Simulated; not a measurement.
## CH$_{6}$FSi$_{2}$ (charge +4): single-point calculation

CH$_{6}$FSi$_{2}$, charge +4, multiplicity 2, computed with UKS B2PLYP/aug-cc-pVDZ.

Some settings of this run were made unusual or wrong on purpose. The geometry comes from this level: PBE0-D4/def2-TZVP. Figures and captions count atoms from 1; the log counts them from 0 in places.

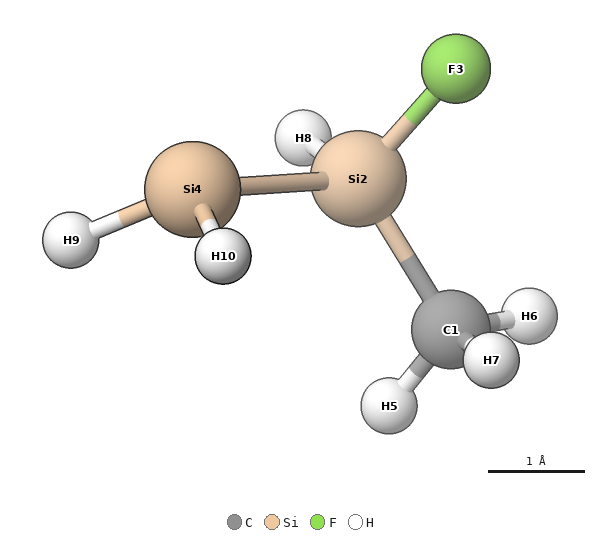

Fig. 1: The structure as given in the input (ball-and-stick view, seen at a tilt; atoms are numbered from 1 in the order of the input). Bond lengths as drawn: C–H 1.09 Å, C–Si 1.86 Å, F–Si 1.61 Å, H–Si 1.49 Å and Si–Si 2.33 Å.

**Input file**
```yaml
crystal:
  periodic: [false, false, false]
  atoms:
    - {symbol: C, position_ang: [0.076513, 1.465611, 0.241162]}
    - {symbol: Si, position_ang: [-0.388544, -0.284923, 0.666014]}
    - {symbol: F, position_ang: [0.263750, -0.631790, 2.095409]}
    - {symbol: Si, position_ang: [0.343785, -1.879094, -0.871093]}
    - {symbol: H, position_ang: [-0.393673, 1.763053, -0.699696]}
    - {symbol: H, position_ang: [-0.259764, 2.149292, 1.025285]}
    - {symbol: H, position_ang: [1.157797, 1.569823, 0.130163]}
    - {symbol: H, position_ang: [-1.863416, -0.419397, 0.808925]}
    - {symbol: H, position_ang: [-0.587154, -2.077677, -2.016195]}
    - {symbol: H, position_ang: [1.733906, -1.705899, -1.376873]}
basis:
  gaussian: {orbitals: aug-cc-pVDZ}
total_charge: 4
magnetization: {spin_polarized: true, initial_magnetization: 1}
hamiltonian: {xc: {name: B2PLYP}}
accuracy: high
output: {forces: true}
```

Machine: 4 threads of AMD EPYC, 23 GiB of memory available, shared host.

Launched with:
```bash
dft run in.yaml --threads 4 --pin off --events-out ev --progress --plain --max-ram 10444MiB
```

**What the program printed**
```
Functional definition: B2PLYP
  name "B2PLYP"
  cite "Grimme, J. Chem. Phys. 124, 034108 (2006) doi:10.1063/1.2148954"
  cite "Becke, Phys. Rev. A 38, 3098 (1988) doi:10.1103/PhysRevA.38.3098"
  cite "Lee, Yang & Parr, Phys. Rev. B 37, 785 (1988) doi:10.1103/PhysRevB.37.785"
  parameter a = 0.53
  parameter c = 0.27
  exchange = (1 - a)*b88_x + a*exact_x
  correlation = (1 - c)*lyp_c + c*(mp2_os + mp2_ss)
3082 factors; integrals over basis functions are off by at most 3.7e-9 eV
mean field evaluation 1: about -19456.1904 eV, gradient 1.0e2 eV
mean field evaluation 2: about -19456.2281 eV, gradient 1.0e2 eV
mean field evaluation 4: about -19493.2651 eV, gradient 3.7e1 eV
mean field evaluation 8: about -19514.7684 eV, gradient 1.1e1 eV
mean field evaluation 16: about -19516.8124 eV, gradient 1.5e0 eV
mean field evaluation 32: about -19499.2114 eV, gradient 4.1e1 eV
mean field evaluation 64: about -19517.2504 eV, gradient 6.2e-4 eV
mean field evaluation 96: about -19517.2504 eV, gradient 7.7e-8 eV
mean field evaluation 128: about -19517.2504 eV, gradient 1.1e-3 eV
mean field evaluation 160: about -19517.2504 eV, gradient 7.1e-8 eV
mean field evaluation 192: about -19516.9749 eV, gradient 2.4e0 eV
mean field evaluation 224: about -19478.8464 eV, gradient 5.6e1 eV
mean field -19517.25043840 eV, -717.2457243438 hartree, gradient 7.7e-8 eV, S^2 1.523989; 10 other end points of the search recorded, 0 dependent functions left out
12 core orbitals not correlated: weight in the atoms' cores, before any rotation towards them, 1.000 or more for the frozen orbitals, at most 0.000 for the correlated occupied ones
reference -19517.25048490 eV, -717.2457260526 hartree; 11, 10 occupied and 131, 132 virtual orbitals, 3082 factors
second order -17.13146324 eV of doubles, -0.00000000 eV of singles
the calculation of the forces begins
mean field evaluation 256: about -19517.2255 eV, gradient 1.0e-1 eV
Total energy: -19521.87597998 eV, -717.4157098613 hartree
Atom 0 at     0.076513     1.465611     0.241162 Å, force     1.428909     3.636329    -2.480920 eV/Å
Atom 1 at    -0.388544    -0.284923     0.666014 Å, force     0.032834     2.110848     5.393118 eV/Å
Atom 2 at     0.263750    -0.631790     2.095409 Å, force     0.016028    -0.439753    -0.832354 eV/Å
Atom 3 at     0.343785    -1.879094    -0.871093 Å, force     2.462170    -3.460120    -2.560397 eV/Å
Atom 4 at    -0.393673     1.763053    -0.699696 Å, force    -1.404713    -0.610385    -1.451784 eV/Å
Atom 5 at    -0.259764     2.149292     1.025285 Å, force    -0.875291     0.364970     2.369756 eV/Å
Atom 6 at     1.157797     1.569823     0.130163 Å, force     1.907465    -0.563170     0.501172 eV/Å
Atom 7 at    -1.863416    -0.419397     0.808925 Å, force    -3.114243    -0.560840     0.062948 eV/Å
Atom 8 at    -0.587154    -2.077677    -2.016195 Å, force    -2.617341    -0.549048    -1.322582 eV/Å
Atom 9 at     1.733906    -1.705899    -1.376873 Å, force     2.164181     0.071170     0.321043 eV/Å
Dipole moment:    -0.243632    -0.348952    -1.918562 e Å
```

**Outcome**

```json
{"quantity": "outcome", "value": "converged"}
{"quantity": "total energy", "value": "−19521.8760 eV"}
{"quantity": "mean-field energy", "value": "−19517.2505 eV"}
{"quantity": "⟨S²⟩", "value": "1.524"}
{"quantity": "SCF solution under orbital rotations", "value": "stable"}
{"quantity": "largest force (length of the vector)", "value": "5.792 eV/Å"}
{"quantity": "wall time", "value": "85 s (CPU time 5.4 min)"}
{"quantity": "peak memory", "value": "1.2 GiB"}
```

A setting was made wrong on purpose: charge. The run converged all the same; its numbers are those of the faulty input and shouldn't be used. ⟨S²⟩ is 1.52 against 0.75 for a pure state: the solution is spin-contaminated.
